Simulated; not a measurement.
# Pt on the Zn site in ZnS: how the atoms around it move

Pt on the Zn site in ZnS, a crystal with space group F4̄3m: neutral, in a supercell of 54 atoms whose total spin moment was set to 2 μB. The atoms were relaxed with r²SCAN.

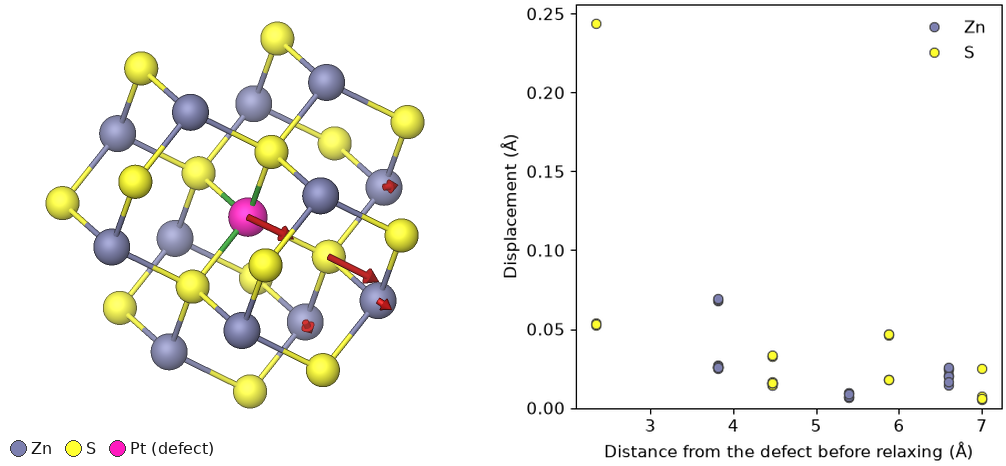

Left: the surroundings of the defect before relaxing, with arrows 6 times as long as the displacements. Right: how far each other atom moves.

The nearest neighbours of the Pt atom are four S. Their distance from it grows from 2.33 to 2.39 Å on average. Pt itself leaves the site's centre by 0.22 Å. The largest displacement of another atom is 0.24 Å; beyond 5.7 Å, half the shortest distance between a defect and its periodic image, no atom moves by more than 0.05 Å.

Cost of the run (relaxation of atoms, r2SCAN, spin-polarised, Zn26PtS27, 54 atoms, k-mesh 1×1×1, cutoff 500 eV): 9.2 min of wall time on 4 threads of Arm Neoverse V1, shared host.
